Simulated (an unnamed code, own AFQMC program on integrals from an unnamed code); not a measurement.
# HBrF (doublet): quantum Monte Carlo beside coupled cluster at distance Br1–H2 along a hydrogen transfer = 1.546 Å, cc-pVTZ, part 2 of 2

unnamed code, Gaussian basis, and an in-house AFQMC program on its integrals; all values are calculated; cc-pVTZ, frozen cores. The steps go on from the part before.

### 6 PBE0 (unrestricted)

Contents of in.yaml:

```yaml
crystal:
  periodic: [false, false, false]
  atoms:
    - {symbol: Br, position_ang: [0.000000, 0.000000, -1.386667]}
    - {symbol: H, position_ang: [0.000000, 0.000000, 0.159333]}
    - {symbol: F, position_ang: [0.000000, 0.000000, 1.227333]}
basis:
  gaussian: {orbitals: cc-pVTZ}
magnetization: {spin_polarized: true, initial_magnetization: 1}
hamiltonian: {xc: {name: PBE0}}
output: {orbitals: {seedname: orbitals}}
```

The run is started by

```
dft run in.yaml --threads 1 --pin off --events-out ev --progress --plain --max-ram 8192MiB --backend cpu
```

What it wrote:

```text
Functional definition: PBE0
  name "PBE0"
  cite "Adamo & Barone, J. Chem. Phys. 110, 6158 (1999) doi:10.1063/1.478522"
  cite "Perdew, Burke & Ernzerhof, Phys. Rev. Lett. 77, 3865 (1996) doi:10.1103/PhysRevLett.77.3865"
  parent pbe
  parameter a = 0.25
  parameter kappa = 0.804
  parameter beta = 0.06672455060314922
  exchange = (1 - a)*pbe_x(kappa = kappa, mu = beta*pi^2/3) + a*exact_x
  correlation = pbe_c(beta = beta)
619 factors; their error is unknown
mean field evaluation 1: about -72765.8516 eV, gradient 2.9e1 eV
mean field evaluation 2: about -72745.2689 eV, gradient 7.8e1 eV
mean field evaluation 4: about -72768.5430 eV, gradient 1.4e0 eV
mean field evaluation 8: about -72768.7742 eV, gradient 7.5e-2 eV
mean field evaluation 16: about -72768.7742 eV, gradient 2.3e-5 eV
mean field evaluation 32: about -72768.8099 eV, gradient 7.7e-7 eV
mean field -72768.80994170 eV, -2674.2044408865 hartree, gradient 8.7e-7 eV, S^2 0.755565; 4 other end points of the search recorded, 0 dependent functions left out
reference -72768.80995643 eV, -2674.2044414280 hartree; 23, 22 occupied and 64, 65 virtual orbitals, 619 factors
Total energy: -72768.80995643 eV, -2674.2044414280 hartree
```

It took 9 s on 1 thread of AMD EPYC 7R13 (Zen 3), shared host; peak memory 1.7 GiB.

From the report: ⟨S²⟩ of the determinant 0.756 (pure doublet: 0.75).

### 7 B3LYP (unrestricted)

in.yaml: that of step 6 with these lines changed.

```diff
@@ -9,3 +9,2 @@
 magnetization: {spin_polarized: true, initial_magnetization: 1}
-hamiltonian: {xc: {name: PBE0}}
-output: {orbitals: {seedname: orbitals}}
+hamiltonian: {xc: {name: B3LYP}}
```

Launched as before.

What it wrote:

```text
Functional definition: B3LYP
  name "B3LYP"
  cite "Stephens, Devlin, Chabalowski & Frisch, J. Phys. Chem. 98, 11623 (1994) doi:10.1021/j100096a001"
  cite "Becke, Phys. Rev. A 38, 3098 (1988) doi:10.1103/PhysRevA.38.3098"
  cite "Lee, Yang & Parr, Phys. Rev. B 37, 785 (1988) doi:10.1103/PhysRevB.37.785"
  cite "Vosko, Wilk & Nusair, Can. J. Phys. 58, 1200 (1980) doi:10.1139/p80-159"
  parameter a0 = 0.2
  parameter ax = 0.72
  parameter ac = 0.81
  exchange = (1 - a0 - ax)*slater_x + ax*b88_x + a0*exact_x
  correlation = (1 - ac)*vwn_rpa_c + ac*lyp_c
610 factors; their error is unknown
mean field evaluation 1: about -72777.2709 eV, gradient 3.0e1 eV
mean field evaluation 2: about -72753.5540 eV, gradient 8.4e1 eV
mean field evaluation 4: about -72780.1559 eV, gradient 3.7e0 eV
mean field evaluation 8: about -72780.2147 eV, gradient 1.3e-2 eV
mean field evaluation 16: about -72780.3924 eV, gradient 3.3e-5 eV
mean field evaluation 32: about -72780.4313 eV, gradient 9.0e-6 eV
mean field evaluation 64: about -72779.6172 eV, gradient 1.3e1 eV
mean field -72780.43131074 eV, -2674.6315183213 hartree, gradient 9.0e-6 eV, S^2 0.754375; 8 other end points of the search recorded, 0 dependent functions left out
reference -72780.43146313 eV, -2674.6315239219 hartree; 23, 22 occupied and 64, 65 virtual orbitals, 610 factors
Total energy: -72780.43146313 eV, -2674.6315239219 hartree
```

Run time: 14 s. Hardware: 1 thread of AMD EPYC 7R13 (Zen 3), shared host; peak memory 1.8 GiB.

From the report: ⟨S²⟩ of the determinant 0.754 (pure doublet: 0.75).

### 8 wB97M-V (unrestricted)

in.yaml: that of step 7 with these lines changed.

```diff
@@ -9,2 +9,3 @@
 magnetization: {spin_polarized: true, initial_magnetization: 1}
-hamiltonian: {xc: {name: B3LYP}}
+hamiltonian: {xc: {name: wB97M-V}}
+output: {orbitals: {seedname: orbitals}}
```

The command is unchanged.

What it wrote:

```text
Functional definition: wB97M-V
  name "wB97M-V"
  cite "Mardirossian & Head-Gordon, J. Chem. Phys. 144, 214110 (2016) doi:10.1063/1.4952647"
  cite "Becke, J. Chem. Phys. 107, 8554 (1997) doi:10.1063/1.475007"
  cite "Vydrov & Van Voorhis, J. Chem. Phys. 133, 244103 (2010) doi:10.1063/1.3521275"
  # Of w^i u^j: cxij and so on, Table III.
  parameter omega = 0.3/bohr
  parameter cx = 0.15
  parameter cx01 = 1.007
  parameter cx10 = 0.259
  parameter css00 = 0.443
  parameter css04 = -1.437
  parameter css10 = -4.535
  parameter css20 = -3.390
  parameter css43 = 4.278
  parameter cos00 = 1.000
  parameter cos10 = 1.358
  parameter cos20 = 2.924
  parameter cos21 = -8.812
  parameter cos60 = -1.390
  parameter cos61 = 9.142
  parameter b = 6.0
  parameter c = 0.01
  gx(w, u) = 1 - cx + cx01*u + cx10*w
  gss(w, u) = css00 + css04*u^4 + css10*w + css20*w^2 + css43*w^4*u^3
  gos(w, u) = cos00 + cos10*w + (cos20 + cos21*u)*w^2 + (cos60 + cos61*u)*w^6
  exchange = spin_sum(e_x_unif_sr(omega)*gx(b97_w, b97_u_x)) + cx*exact_x_sr(omega) + exact_x_lr(omega)
  correlation = spin_sum(e_c_pw_mod_same_spin*gss(b97_w, b97_u_same))
      + integral(e_c_pw_mod_opposite_spin*gos(b97_w_opposite, b97_u_opposite)) + vv10(b, c)
602 factors; their error is unknown
99 factors; integrals over basis functions are off by at most 4.5e-5 eV
mean field evaluation 1: about -72771.9791 eV, gradient 2.8e1 eV
mean field evaluation 2: about -72766.1697 eV, gradient 5.2e1 eV
mean field evaluation 4: about -72774.5151 eV, gradient 6.8e-1 eV
mean field evaluation 8: about -72774.5324 eV, gradient 1.5e-1 eV
mean field evaluation 16: about -72774.6634 eV, gradient 3.8e-5 eV
mean field evaluation 32: about -72774.6872 eV, gradient 2.4e-5 eV
mean field -72774.68718375 eV, -2674.4204255483 hartree, gradient 3.0e-6 eV, S^2 0.754984; 4 other end points of the search recorded, 0 dependent functions left out
reference -72774.68720854 eV, -2674.4204264591 hartree; 23, 22 occupied and 64, 65 virtual orbitals, 602 factors
Total energy: -72774.68720854 eV, -2674.4204264591 hartree
```

It took 31 s on 1 thread of AMD EPYC 7R13 (Zen 3), shared host; peak memory 1.8 GiB.

From the report: ⟨S²⟩ of the determinant 0.755 (pure doublet: 0.75).

### 9 B2PLYP (unrestricted)

in.yaml: that of step 8 with these lines changed.

```diff
@@ -9,3 +9,3 @@
 magnetization: {spin_polarized: true, initial_magnetization: 1}
-hamiltonian: {xc: {name: wB97M-V}}
-output: {orbitals: {seedname: orbitals}}
+hamiltonian: {xc: {name: B2PLYP}}
+correlation: {electrons: outside_noble_gas}
```

Same command.

What it wrote:

```text
Functional definition: B2PLYP
  name "B2PLYP"
  cite "Grimme, J. Chem. Phys. 124, 034108 (2006) doi:10.1063/1.2148954"
  cite "Becke, Phys. Rev. A 38, 3098 (1988) doi:10.1103/PhysRevA.38.3098"
  cite "Lee, Yang & Parr, Phys. Rev. B 37, 785 (1988) doi:10.1103/PhysRevB.37.785"
  parameter a = 0.53
  parameter c = 0.27
  exchange = (1 - a)*b88_x + a*exact_x
  correlation = (1 - c)*lyp_c + c*(mp2_os + mp2_ss)
550 factors; integrals over basis functions are off by at most 1.4e-3 eV
mean field evaluation 1: about -72760.5080 eV, gradient 2.7e1 eV
mean field evaluation 2: about -72760.5177 eV, gradient 2.7e1 eV
mean field evaluation 4: about -72762.7128 eV, gradient 6.2e0 eV
mean field evaluation 8: about -72762.9204 eV, gradient 5.1e-1 eV
mean field evaluation 16: about -72762.9242 eV, gradient 5.6e-4 eV
mean field evaluation 32: about -72762.9002 eV, gradient 2.1e-1 eV
mean field -72762.92416092 eV, -2673.9881424322 hartree, gradient 4.4e-6 eV, S^2 0.754530; 4 other end points of the search recorded, 0 dependent functions left out
15 core orbitals not correlated: weight in the atoms' cores, before any rotation towards them, 1.000 or more for the frozen orbitals, at most 0.000 for the correlated occupied ones
reference -72762.92425681 eV, -2673.9881459564 hartree; 8, 7 occupied and 64, 65 virtual orbitals, 550 factors
second order -13.72724162 eV of doubles, -0.00000000 eV of singles
Total energy: -72766.63061205 eV, -2674.1243519991 hartree
```

Run time: 8 s. Hardware: 1 thread of AMD EPYC 7R13 (Zen 3), shared host; peak memory 1.8 GiB.

From the report: ⟨S²⟩ of the determinant 0.755 (pure doublet: 0.75).

### 10 Phaseless AFQMC, CISD trial on UHF

It reads the integrals that the CCSD(T) run on this determinant wrote.

The run is started by

```
afqmc ham --method phaseless --trial cisd --walkers 2500 --populations 20 --least-time 60 --time-step 0.005 --steps-per-block 50 --equilibration-blocks 28 --max-blocks 4000 --target-error 0.00023 --factor-cut 1e-05 --start spin_pure --seed 1978 --release-times 0.24,0.51,0.99,1.5 --release-step 0.03 --release-every 4 --taylor-order 6
```

What it wrote:

```text
orbitals 72  electrons 8 7  factors 488 of 550
reference energy -2672.43665445 Eh
CCSD correlation -0.44098978 Eh in 13 cycles, weight of the determinant in the CISD state 0.8853
energy of the start -2672.877142 Eh
 block  time / (1/Eh)  mean weight  energy / Eh
     1     0.250  1.0000  -2672.874397
     2     0.500  1.0004  -2672.881905
     3     0.750  1.0003  -2672.884911
     4     1.000  1.0001  -2672.888117
     5     1.250  0.9996  -2672.890504
     6     1.500  0.9996  -2672.890397
     7     1.750  0.9999  -2672.890589
     8     2.000  0.9998  -2672.892202
     9     2.250  1.0004  -2672.890147
    10     2.500  1.0001  -2672.891159
    11     2.750  0.9998  -2672.892741
    13     3.250  0.9998  -2672.892623
    15     3.750  1.0002  -2672.890474
    17     4.250  0.9996  -2672.892092
    19     4.750  0.9992  -2672.892030
    21     5.250  1.0004  -2672.890560
    23     5.750  1.0000  -2672.891866
    25     6.250  0.9999  -2672.889589
    27     6.750  1.0005  -2672.892966
    29     7.250  1.0001  -2672.893088
    31     7.750  1.0001  -2672.890633
    33     8.250  0.9996  -2672.892195
    35     8.750  1.0001  -2672.890909
    37     9.250  0.9998  -2672.890597
    39     9.750  1.0004  -2672.891568
    41    10.250  0.9989  -2672.890284
    43    10.750  0.9992  -2672.891958
    45    11.250  0.9990  -2672.891006
    47    11.750  1.0000  -2672.890563
    49    12.250  0.9999  -2672.891619
    51    12.750  1.0000  -2672.890229
    53    13.250  0.9993  -2672.890803
    55    13.750  1.0000  -2672.891280
    57    14.250  1.0000  -2672.891268
    59    14.750  1.0001  -2672.891406
    61    15.250  1.0005  -2672.890893
    63    15.750  0.9999  -2672.891058
    65    16.250  0.9992  -2672.891949
    67    16.750  1.0002  -2672.889932
    69    17.250  1.0001  -2672.890646
    71    17.750  1.0005  -2672.890081
    73    18.250  0.9992  -2672.891859
    75    18.750  0.9996  -2672.889220
    77    19.250  1.0009  -2672.889201
    79    19.750  1.0000  -2672.890873
    81    20.250  1.0001  -2672.889710
    83    20.750  1.0003  -2672.890319
    85    21.250  1.0003  -2672.891156
    87    21.750  1.0004  -2672.890228
    89    22.250  1.0007  -2672.890858
    91    22.750  0.9991  -2672.891353
    93    23.250  0.9999  -2672.892090
    95    23.750  1.0006  -2672.890769
    97    24.250  1.0004  -2672.889574
error from the spread of 20 populations
released: time / (1/Eh)  energy / Eh  error  mean overlap
  0.24  -2672.891788  0.000254  0.9971
  0.51  -2672.891955  0.000311  0.9877
  0.99  -2672.892526  0.000294  0.9803
  1.50  -2672.892059  0.000505  0.9743
energy -2672.891099 +/- 0.000218 Eh
```

Energy -72733.0721 ± 0.0059 eV. Caveats: constraint bias not in the error.

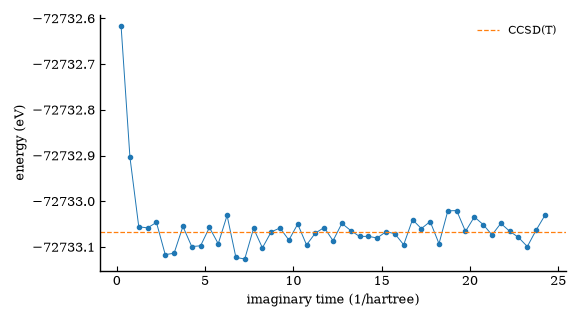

Block energies along the walk.

### 11 AFQMC on the ladder

On the UHF determinant, counted from CCSDT(Q) (a yardstick, not exact):

```tsv
level	energy (eV)	from CCSDT(Q) (kcal/mol)	statistical error (kcal/mol)
HF	-72720.7060	+285.82	
MP2	-72732.2166	+20.38	
CCSD	-72732.7060	+9.10	
CCSD(T)	-72733.0678	+0.75	
CCSDT(Q)	-72733.1005	0.00	
Phaseless AFQMC, CISD trial, step 0.005, 2500 walkers	-72733.0721	+0.66	0.14
```

The functionals' totals stand on their own zeros and serve differences with other points: PBE -72766.628 eV; r2SCAN -72778.067 eV; PBE0 -72768.810 eV; B3LYP -72780.431 eV; wB97M-V -72774.687 eV; B2PLYP -72766.631 eV.

### 12 Summary of results

This closing draws on all 2 parts.

```
                                        quantity                  value
                    CCSD(T) on UHF from CCSDT(Q)         +0.75 kcal/mol
Phaseless AFQMC, CISD trial on UHF from CCSDT(Q)  +0.66 ± 0.14 kcal/mol
```

**Reading.** On UHF the phaseless walk with the CISD trial lies +0.66 kcal/mol from CCSDT(Q), 5 times its error bar. Error bars are statistical and leave out the constraint, the time step and what remains of the start.
